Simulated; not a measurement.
# Charge state −1 of H_i (bond centre, by O) in VO2F (Cc), part 2 of 2

Aim: the structure, spin and electronic states of H_i (bond centre, by O) in VO2F (Cc) with charge −1. The model is a cell of 64 host atoms with 1 H put in.

Plane-wave PAW DFT, PBEsol; relaxation and single points of a defect supercell at fixed charge in a uniform background.

So far: The structure; Relaxing the atoms, PBEsol.

## 2. Relaxing the atoms, PBEsol (continued)

Level of this step: plane-wave PAW DFT, PBEsol; relaxation of all atoms of a defect supercell at fixed charge in a uniform background.

Step by step:

```csv
step,energy less that of the first step (eV),largest force component (eV/Å)
1,0.0000,59.2271
2,-10.9882,18.0460
3,-14.4485,10.3628
4,-16.6095,5.0166
5,-17.3550,3.1965
6,-17.9033,1.8472
7,-18.1756,1.4859
8,-18.4584,1.2050
9,-18.6076,0.5283
10,-18.6998,0.3062
11,-18.7861,0.3753
12,-18.8020,0.7300
13,-18.8599,0.2708
14,-18.8477,0.2218
15,-18.8722,0.1424
16,-18.8763,0.0906
17,-18.8783,0.0393
18,-18.8787,0.0159
```

Relaxation step 14 was tried and not accepted.

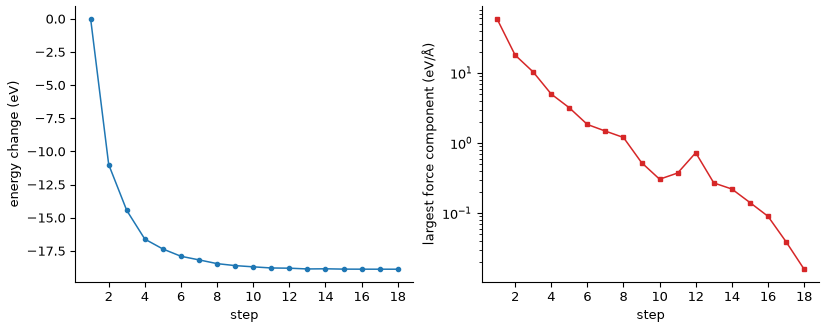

Energy and largest force along the relaxation.

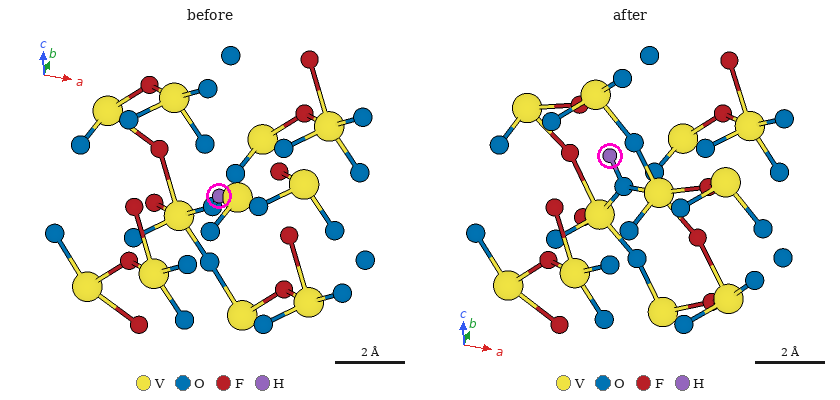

Before and after: the atoms that start within 5 Å of the centre. H65, which moves most, is ringed if it is among them. Bonds to atoms that aren't drawn are left out.

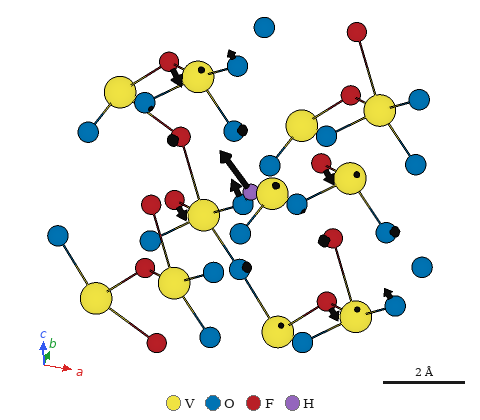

Displacements in the relaxation from the typed sites near the centre, scaled, the mean shift taken out; the longest in the cell stands for 1.63 Å. Bonds to atoms that aren't drawn are left out.

The atoms that moved most (Å, from the sites as typed, ahead of the random displacement, the mean shift of all atoms taken out):

```csv
atom,dx,dy,dz,length
H65,0.229,1.553,0.433,1.628
F31,0.199,-0.453,-0.441,0.663
O30,-0.134,0.439,0.414,0.618
F47,0.187,-0.399,-0.344,0.559
F32,0.190,0.351,-0.372,0.546
F48,0.153,0.386,-0.344,0.539
F23,0.182,-0.357,-0.333,0.521
F39,0.168,-0.335,-0.300,0.480
```

The largest force component ends at 0.0159 eV/Å, within the tolerance of 0.02 eV/Å. The energy fell by 18.88 eV, counted from the randomly displaced start.

Neighbours of H65 at the end:

```csv
atom,distance (Å)
O30,0.994
F31,1.780
F32,2.094
O44,2.259
V17,2.391
V42,2.403
O59,2.835
O61,2.911
V26,2.942
```

## 3. Levels and charges at this geometry

The relaxed structure is kept and the sampling changed to a 2×2×2 shifted mesh. This run also reports how far each state near the gap is spread.

The sampling is now a 2×2×2 shifted mesh.

Input file qm1.point/input.yaml:

```yaml
crystal:
  checkpoint: "../qm1.relax_smeared.run"
  host: checkpoint
total_charge: -1
basis:
  ecutwfc: 420
  xc_grid: 2
hamiltonian:
  xc: pbesol
kpoints:
  mp_grid: { grid: [2, 2, 2], shift: [0.5, 0.5, 0.5] }
scf:
  occupations: { method: fermi_dirac, width: 0.01 }
  max_iter: 100
output:
  forces: true
  eigenvalues: true
  charged_corrections:
    epsilon: [[5.36, 0.0, -1.05], [0.0, 4.78, 0.0], [-1.05, 0.0, 5.39]]
    static_epsilon: [[25.77, 0.0, -18.98], [0.0, 17.42, 0.0], [-18.98, 0.0, 27.15]]
    defect_position: [0.546725, 0.450603, 0.603337]
  eigenstates: { localisation: true }
  populations: true
  band_densities: [{ bands: [v1, v1] }, { bands: [c1, c1] }]
  write_density: true
  write_potential: true
  volumetric_format: npy
checkpoint:
  read: "../qm1.relax_smeared.run"
  write: "../qm1.point.run"
  compress: false
  write_wavefunctions: false
  write_every: 100000
```

Run with:

```console
dft run input.yaml --threads 4 --pin off --max-ram 7536MiB --backend cpu --events-out ev --progress --plain --runs-dir out
```

Numbers of over 12 decimals in the logs are rounded to 6 here.

Log:

```text
[...]
crystal.checkpoint: the structure is that of <dir>, a `relax` run, at its step 18: its result, under pbesol at a charge of -1 e; 65 atoms read, 0 with a starting moment; crystal.structure_sha256 for this input is
[...]
Crystal: 65 atoms, lattice volume = 803.695 Å³
Basis set: ecut = 420 eV, 15709 PW (Γ), exchange–correlation on 144×144×144 points (8 copies of the dense FFT grid, shifted against one another)
Bands: 322, of which v1, the nominal top of the filled ones, is band 257 counted from 1 (256 counted from 0)
Symmetry: 1 space group operations
[...]
k-points: 4 of 8 (time reversal used)
[...]
Stability of the state it starts from, as read at its close in the unpolarized treatment: not read negative (Ritz values of 1 − χ₀K, real part plus size of imaginary part, from 1.2 to 1.3, by its mixing steps under no symmetry)
[...]
iter 1 solved again at ethr=1.38e-4 eV; its pass at ethr=3.10e-3 eV (dr2=7.10e-1 eV) is discarded
[...]
SCF iter  17: F=-76961.391332 eV  HF=-76961.391332 eV  |F-HF|=2.16e-8  |Δ(HF+E_count)|=   1.07e-7  Δρ=2.84e-6  dr2=9.93e-8  ethr=1.95e-11  ⟨swp⟩=10.2  Hψ=8146  notcnv=0
SCF 1 converged in 17 iterations: F = -76961.391332 eV  dr2 = 9.93e-8
[...]
SCF converged after 17 iterations
Free energy (F): -76961.391332 eV
[...]
Internal energy: -76961.377776 eV  (E = F + TS)
E sigma→0 (E₀):  -76961.384554 eV
Entropy (-TS):   -0.013556 eV (-0.209 meV/atom)
Fermi energy:    5.486155 eV
[...]
--- Forces (eV/Å), atoms counted from 1 ---
  atom   1  V     -0.14826871    -0.02678836     0.14296744
  atom   2  V     -0.18196333     0.01872603     0.12480682
  [... 14 atoms left out ...]
  atom  17  V     -0.08590740    -0.02638303     0.00378962
  [... 12 atoms left out ...]
  atom  30  O     -0.00198573     0.02102798    -0.00121329
  [... 5 atoms left out ...]
  atom  36  O     -0.00751124     0.00959374     0.03921868
  [... 5 atoms left out ...]
  atom  42  V     -0.02974685    -0.00925038    -0.04159240
  [... 1 atom left out ...]
  atom  44  O     -0.00286183     0.04337583     0.03099424
  atom  45  O      0.09154106    -0.00709183     0.02984016
  [... 1 atom left out ...]
  atom  47  F     -0.02612192    -0.01594857     0.01874680
  atom  48  F      0.00355854    -0.04169774    -0.02479307
  [... 10 atoms left out ...]
  atom  59  O     -0.01716229    -0.00357869    -0.04690017
  [... 5 atoms left out ...]
  atom  65  H      0.00752812     0.00596733     0.00601491
  max |Σ_I F_I| component: 4.64e-5 eV/Å
[...]
F Makov-Payne    = n/a  (the rows are of the electrons' constant alone; dft place-levels tells what screens the charge)
[...]
--- Band table (eV) ---
[...]
[... further k-points left out ...]
--- Löwdin populations: 65 sites ---
  site symbol       q [e]
     0      V     11.6074
     1      V     11.6076
  [... 14 atoms left out ...]
    16      V     11.5971
  [... 12 atoms left out ...]
    29      O      6.6313
  [... 5 atoms left out ...]
    35      O      6.4744
  [... 5 atoms left out ...]
    41      V     11.5963
  [... 1 atom left out ...]
    43      O      6.4964
    44      O      6.4065
  [... 1 atom left out ...]
    46      F      7.4444
    47      F      7.4816
  [... 10 atoms left out ...]
    58      O      6.4251
  [... 5 atoms left out ...]
    64      H      0.6039
  spilling = 0.003087 (of n_electrons = 514.000000)
--- Band densities, each state counted as filled ---
  window                                       electrons  max residual (eV)  cut levels
  bands: [v1, v1]                               2.000000             8.1e-9           0
  bands: [c1, c1]                               2.000000             4.9e-6           0
```

Wall time 66 s (4 threads of Intel Xeon Platinum 8223CL at 3.00GHz (Skylake/Cascade Lake), shared host); peak memory 4.7 GiB.

Under PBEsol at a 2×2×2 shifted mesh the largest force component on this structure is 0.20 eV/Å, so it isn't at rest in these settings.

From eigenstates.tsv, first k-point; energies on the run's zero. The participation number counts the atoms that a state is spread over, of 65; bands count from 0.

```csv
spin,band,energy (eV),occupation,participation,largest share on,share
both,252,3.482,2.00,25.4,O4,0.09
both,253,3.505,2.00,22.9,O12,0.09
both,254,3.570,2.00,30.7,O46,0.06
both,255,3.621,2.00,31.5,O28,0.06
both,256,5.285,2.00,11.0,V34,0.15
both,257,5.486,1.03,13.5,V58,0.10
both,258,5.749,0.00,17.3,V57,0.09
both,259,5.765,0.00,15.6,V25,0.11
both,260,6.128,0.00,8.9,V42,0.23
both,261,6.234,0.00,27.3,V18,0.07
both,262,6.301,0.00,26.7,V50,0.07
```

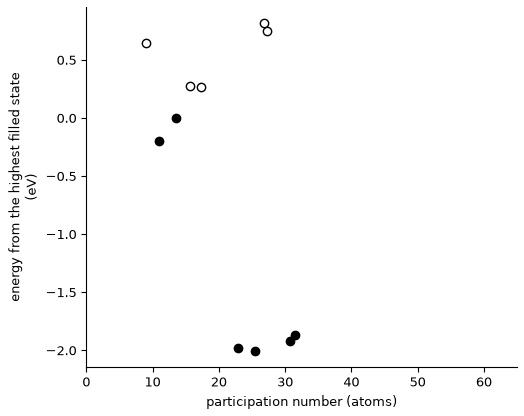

States next to the filling edge at the first k-point: energy against spread. Filled marks are occupied, open marks empty.

Valence electrons by atom (Löwdin), nearest atoms first, with the excess over far atoms of the same element, which can also hold differences between inequivalent host sites (the log counts sites from 0):

```csv
atom,distance from the centre (Å),electrons,excess
O30,0.95,6.631,0.180
V42,1.02,11.596,-0.014
H65,1.63,0.604,-
O45,1.93,6.407,-0.045
O44,2.06,6.496,0.045
F48,2.12,7.482,0.014
O59,2.40,6.425,-0.026
V17,2.71,11.597,-0.014
```

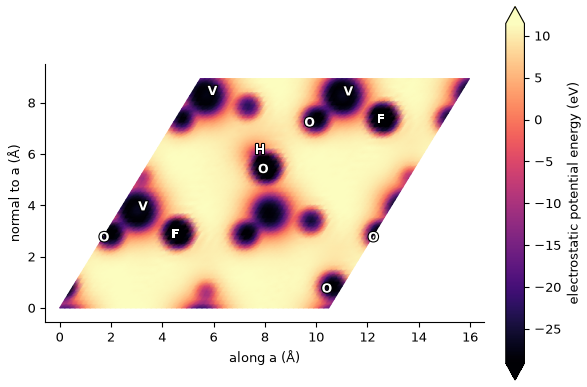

Electrostatic potential energy in the ab plane at fractional z = 0.603, through the centre, with atoms of V and O and F and H within 0.45 Å of it. With pseudopotentials it is smooth inside the atoms' cores, unlike the true potential.

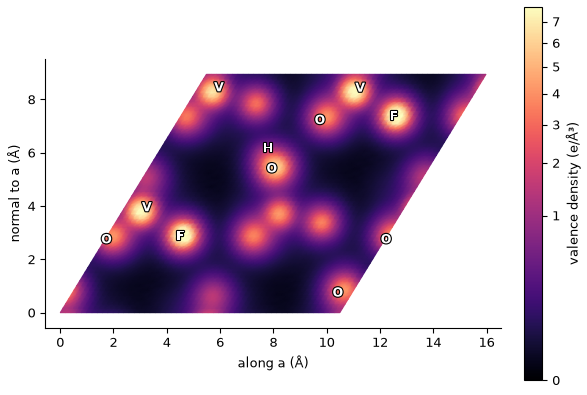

Valence density in the ab plane at fractional z = 0.603, through the centre, with atoms of V and O and F and H within 0.45 Å of it. It is the smooth field of the valence electrons, not physical close to the nuclei. The colour scale is stretched toward low values.

## 4. A variation

The first relaxation is repeated from another random start, with a change in its input.

Input file qm1.try0/input.yaml:

```yaml
crystal:
  lattice:
    - [9.1549039, -5.12504429, -0.00491974]
    - [9.1549039, 5.12504429, -0.00491974]
    - [-5.82112496, 0.0, 8.56778155]
  atoms:
    - { symbol: V, position: [0.38322631, 0.11783034, 0.39806361] }
    - { symbol: V, position: [0.11783034, 0.38322631, 0.14806361] }
[... 4 atom lines left out ...]
    - { symbol: F, position: [0.27176588, 0.30079637, 0.33587651] }
[... 9 atom lines left out ...]
    - { symbol: V, position: [0.38322631, 0.61783034, 0.39806361] }
[... 1 atom line left out ...]
    - { symbol: O, position: [0.24473451, 0.54972783, 0.30481959] }
[... 10 atom lines left out ...]
    - { symbol: O, position: [0.51556765, 0.49513562, 0.52941629] }
[... 1 atom line left out ...]
    - { symbol: F, position: [0.30079637, 0.77176588, 0.58587651] }
[... 9 atom lines left out ...]
    - { symbol: V, position: [0.61783034, 0.38322631, 0.64806361] }
[... 1 atom line left out ...]
    - { symbol: O, position: [0.49513562, 0.51556765, 0.77941629] }
    - { symbol: O, position: [0.54972783, 0.24473451, 0.55481959] }
[... 1 atom line left out ...]
    - { symbol: F, position: [0.77176588, 0.30079637, 0.83587651] }
    - { symbol: F, position: [0.80079637, 0.27176588, 0.58587651] }
[... 10 atom lines left out ...]
    - { symbol: O, position: [0.74473451, 0.54972783, 0.80481959] }
[... 5 atom lines left out ...]
    - { symbol: H, position: [0.546725, 0.450603, 0.603337] }
  host:
    repeats: [2, 2, 2]
    atoms:
      - { symbol: V, position: [0.76645262, 0.23566067, 0.79612723] }
      - { symbol: V, position: [0.23566067, 0.76645262, 0.29612723] }
      # ... 6 more atoms of the perfect host
total_charge: -1
basis:
  ecutwfc: 420
  xc_grid: 2
hamiltonian:
  xc: pbesol
kpoints:
  mp_grid: { grid: [1, 1, 1], shift: [0.25, 0.25, 0.25] }
scf:
  occupations: { method: fermi_dirac, width: 0.01 }
  max_iter: 100
output:
  forces: true
  charged_corrections:
    epsilon: [[5.36, 0.0, -1.05], [0.0, 4.78, 0.0], [-1.05, 0.0, 5.39]]
    static_epsilon: [[25.77, 0.0, -18.98], [0.0, 17.42, 0.0], [-18.98, 0.0, 27.15]]
    defect_position: [0.546725, 0.450603, 0.603337]
relax:
  f_tol: 0.02
  max_steps: 40
  random_displacement: { amplitude: 0.05, seed: 9453 }
magnetization:
  spin_polarized: true
  initial_magnetization: 2
```

Log:

```text
[...]
Crystal: 65 atoms, lattice volume = 803.695 Å³
Basis set: ecut = 420 eV, 15709 PW (Γ), exchange–correlation on 144×144×144 points (8 copies of the dense FFT grid, shifted against one another)
Bands: 323, of which v1, the nominal top of the filled ones, is band 257 counted from 1 (256 counted from 0)
Symmetry: 1 space group operations
k-points: 1
[...]
Starting moments: Σ|m| = 2 μB on 65 of 65 sites
[...]
SCF iter   1: F=—  HF=-76858.916544 eV  |F-HF|=—  |Δ(HF+E_count)|=         —  Δρ=9.42e-2 (↑9.42e-2 ↓9.18e-2)  dr2=2.95e2  dr2_m=3.66e-1  M=2.000 μB ∫|m|=2.076 μB  β_m=0.30  ethr=3.10e-3  ⟨swp⟩=6.0  Hψ=2320  notcnv=0  defer=39
[...]
spin=Collinear: Resta preconditioning applied to the charge; magnetization (m = ρ↑ − ρ↓) channel mixes plain (no charge-response kernel on spin).
SCF iter   2: F=—  HF=-76899.308144 eV  |F-HF|=—  |Δ(HF+E_count)|=         —  Δρ=3.72e-2 (↑3.63e-2 ↓3.72e-2)  dr2=7.19e1  dr2_m=6.60e-2  M=0.004 μB ∫|m|=0.354 μB  β_m=0.30  ethr=3.10e-3  ⟨swp⟩=3.5  Hψ=1279  notcnv=0  defer=121
[...]
SCF iter  17: F=-76941.872304 eV  HF=-76941.872305 eV  |F-HF|=9.77e-7  |Δ(HF+E_count)|=   2.08e-8  Δρ=6.20e-6 (↑4.10e-6 ↓6.20e-6)  dr2=1.06e-6  dr2_m=7.36e-8  M=0.870 μB ∫|m|=1.426 μB  ethr=6.38e-11  ⟨swp⟩=2.5  Hψ=1170  notcnv=0
SCF 1 converged in 17 iterations: F = -76941.872304 eV  dr2 = 1.06e-6
[...]
relax step   1: F+E_penalty+E_count = -76941.87230417 eV  Δ(F+E_penalty+E_count) = +0.000e0 eV  max|allowed force component| = 5.883e1 eV/Å  Δτ_max = 0.0000 Å  (17 SCF iters, dr2 threshold 1.00e-5 eV, accepted)
[...]
relax step   2: F+E_penalty+E_count = -76953.31277609 eV  Δ(F+E_penalty+E_count) = -1.144e1 eV  max|allowed force component| = 1.785e1 eV/Å  Δτ_max = 0.1793 Å  (12 SCF iters, dr2 threshold 1.00e-4 eV, accepted)
[...]
relax step   5: F+E_penalty+E_count = -76959.82746436 eV  Δ(F+E_penalty+E_count) = -8.810e-1 eV  max|allowed force component| = 2.234e0 eV/Å  Δτ_max = 0.1970 Å  (11 SCF iters, dr2 threshold 1.00e-4 eV, accepted)
[...]
relax step  10: F+E_penalty+E_count = -76961.20299671 eV  Δ(F+E_penalty+E_count) = -6.328e-2 eV  max|allowed force component| = 2.054e-1 eV/Å  Δτ_max = 0.1631 Å  (12 SCF iters, dr2 threshold 1.44e-6 eV, accepted)
[...]
relax step  15: F+E_penalty+E_count = -76961.50431846 eV  Δ(F+E_penalty+E_count) = -4.582e-2 eV  max|allowed force component| = 3.304e-1 eV/Å  Δτ_max = 0.0818 Å  (12 SCF iters, accepted)
[...]
relax step  20: F+E_penalty+E_count = -76961.52826574 eV  Δ(F+E_penalty+E_count) = -2.363e-3 eV  max|allowed force component| = 4.792e-2 eV/Å  Δτ_max = 0.0128 Å  (8 SCF iters, dr2 threshold 5.43e-6 eV, accepted)
[...]
relax step  23: F+E_penalty+E_count = -76961.52941092 eV  Δ(F+E_penalty+E_count) = -1.296e-4 eV  max|allowed force component| = 5.606e-3 eV/Å  Δτ_max = 0.0038 Å  (8 SCF iters, accepted)
NSCF: frozen V_eff on 1 k-points
[...]
SCF converged after 8 iterations
Magnetization: 1.9505 μB (257.9753 up, 256.0247 down)
Absolute magnetization: 2.9092 μB (∫|ρ↑−ρ↓|, with the PAW one-centre terms)
[...]
Per-site moments (μB) at R_I (Å): [(0.092026, 0.666598), (0.090096, 0.666990), (-0.010787, 0.666598), [... 62 left out ...]
Free energy (F): -76961.529411 eV
[...]
Internal energy: -76961.527093 eV  (E = F + TS)
E sigma→0 (E₀):  -76961.528252 eV
Entropy (-TS):   -0.002318 eV (-0.036 meV/atom)
Fermi energy:    5.295960 eV
[...]
--- Forces (eV/Å), atoms counted from 1 ---
  atom   1  V     -0.00344412     0.00219705    -0.00150016
  atom   2  V      0.00126858     0.00057466    -0.00290345
  [... 14 atoms left out ...]
  atom  17  V      0.00145613    -0.00174421     0.00083399
  [... 12 atoms left out ...]
  atom  30  O      0.00183982    -0.00204371    -0.00205346
  [... 1 atom left out ...]
  atom  32  F     -0.00075208     0.00027242    -0.00073107
  [... 9 atoms left out ...]
  atom  42  V      0.00063117     0.00160390     0.00379255
  [... 1 atom left out ...]
  atom  44  O      0.00144430     0.00006868    -0.00223552
  atom  45  O     -0.00040177    -0.00027671     0.00075349
  [... 1 atom left out ...]
  atom  47  F      0.00038034     0.00162877    -0.00056791
  atom  48  F     -0.00049536    -0.00035915     0.00033393
  [... 10 atoms left out ...]
  atom  59  O     -0.00094480    -0.00014182    -0.00124462
  [... 5 atoms left out ...]
  atom  65  H     -0.00189530     0.00018816     0.00117486
  max |Σ_I F_I| component: 4.71e-5 eV/Å
[...]
--- Band table (eV) ---
[...]
--- The result so far, ahead of a search for a lower minimum behind the relaxation; the run's own can be another ---
--- Relaxed structure (23 steps of the walk, 21 accepted, 0 SCFs on fresh bases) ---
  F+E_penalty+E_count = -76961.52941092 eV   max|allowed force component| = 5.606e-3 eV/Å
  atoms:
    - { symbol: V, position: [0.385798, 0.111847, 0.401571] }
    - { symbol: V, position: [0.116138, 0.382264, 0.152452] }
    [... 14 atoms left out ...]
    - { symbol: V, position: [0.386281, 0.616016, 0.399960] }
    [... 12 atoms left out ...]
    - { symbol: O, position: [0.479158, 0.546615, 0.577432] }
    [... 1 atom left out ...]
    - { symbol: F, position: [0.261761, 0.804262, 0.542027] }
    [... 9 atoms left out ...]
    - { symbol: V, position: [0.624682, 0.378223, 0.669474] }
    [... 1 atom left out ...]
    - { symbol: O, position: [0.530734, 0.480708, 0.807416] }
    - { symbol: O, position: [0.547304, 0.248005, 0.550264] }
    [... 1 atom left out ...]
    - { symbol: F, position: [0.809194, 0.258982, 0.794112] }
    - { symbol: F, position: [0.758252, 0.306762, 0.544632] }
    [... 10 atoms left out ...]
    - { symbol: O, position: [0.751047, 0.542239, 0.807137] }
    [... 5 atoms left out ...]
    - { symbol: H, position: [0.423759, 0.632532, 0.654613] }
    [... 65 atoms left out ...]
```

The job ended after 12 min (4 threads; peak memory 2.9 GiB; 44 min of CPU time).

The change under test: free moment. Keys that steer the run, such as step limits, occupations and the start, can differ too, as the input shows.

Step by step (22 of 23):

```csv
step,energy less that of the first step (eV),largest force component (eV/Å)
1,0.0000,58.8273
2,-11.4405,17.8545
3,-14.8482,9.8217
4,-17.0742,5.0515
5,-17.9552,2.2339
6,-18.5948,1.4280
7,-18.8846,1.3452
8,-19.1437,0.6947
9,-19.2674,0.1520
10,-19.3307,0.2054
11,-19.4229,0.2588
13,-19.5862,0.4785
14,-19.5691,0.6379
15,-19.6320,0.3304
16,-19.6318,0.4165
17,-19.6477,0.0707
18,-19.6487,0.1866
19,-19.6536,0.1173
20,-19.6560,0.0479
21,-19.6566,0.0536
22,-19.6570,0.0204
23,-19.6571,0.0056
```

Relaxation steps 14, 16 were tried and not accepted.

The atoms that moved most (Å, from the sites as typed, ahead of the random displacement, the mean shift of all atoms taken out):

```csv
atom,dx,dy,dz,length
H65,0.244,1.558,0.444,1.638
F31,0.221,-0.467,-0.436,0.676
O30,-0.139,0.446,0.416,0.625
F47,0.206,-0.411,-0.353,0.579
F32,0.198,0.362,-0.371,0.555
F48,0.174,0.393,-0.348,0.553
F23,0.195,-0.367,-0.328,0.529
F39,0.193,-0.346,-0.300,0.497
```

With the change (free moment) the relaxation ends 0.070 eV below the first, so the first run had not found the lowest structure or spin state.

## 5. What came out

| Property | Result |
| --- | --- |
| charge | −1 |
| total moment | none, the run has no spin polarisation |
| energy over the lowest state of this charge, uncorrected | 0.06 eV |
| energy gained in the first finished relaxation of this state as set up | 18.88 eV, from the start as set up |
| largest displacement from the places given at the start | 1.63 Å |
| neighbours of H65 | O 0.99, F 1.78, F 2.09, O 2.26, V 2.39, V 2.40 Å |
| states at the filling edge | filled in part |

At charge −1 the cell relaxes by 18.88 eV from its start (a figure that depends in part on that start) in its first finished relaxation; after the last one (PBEsol) atoms stand up to 1.63 Å from the places given at the start. Another run of this charge, with another spin or start, lies 0.06 eV lower under PBEsol at a 2×2×2 shifted mesh, a margin that sampling or further relaxation can turn. The energy fell by 18.879 eV from the randomly displaced start; against the sites as typed, H65 ends farthest off, by 1.63 Å, once the mean shift is taken out. H65 ends 1.63 Å from where it was put, so the defect's name tells the start alone. Under PBEsol at a 2×2×2 shifted mesh, some levels at the filling edge are filled in part, under a smearing of 0.01 eV. With the change (free moment) the relaxation ends 0.070 eV below the first, so the first run had not found the lowest structure or spin state. Fixed occupations did not converge here, and a width of 0.01 eV did. What this leaves open: PBEsol makes the gap too small and tends to spread out bound carriers; force components of up to 0.20 eV/Å remain in a run at the final settings.

[Logs are printed without paths, hosts, clocks, repeated set-up lines and the standing remarks that a program may print on its own settings, such as how far it seeks lower states.]

[Hosts, paths, dates, database ids (printed as entryN), source tags and the programs' standing remarks are cut or masked in the printed files.]

[A defect's name tells the site on which it was built; relaxed atoms can leave that site.]

[For some hosts the program warned that the k-mesh of the response run may be too coarse for force constants and the static dielectric constant; such warnings are not shown here.]
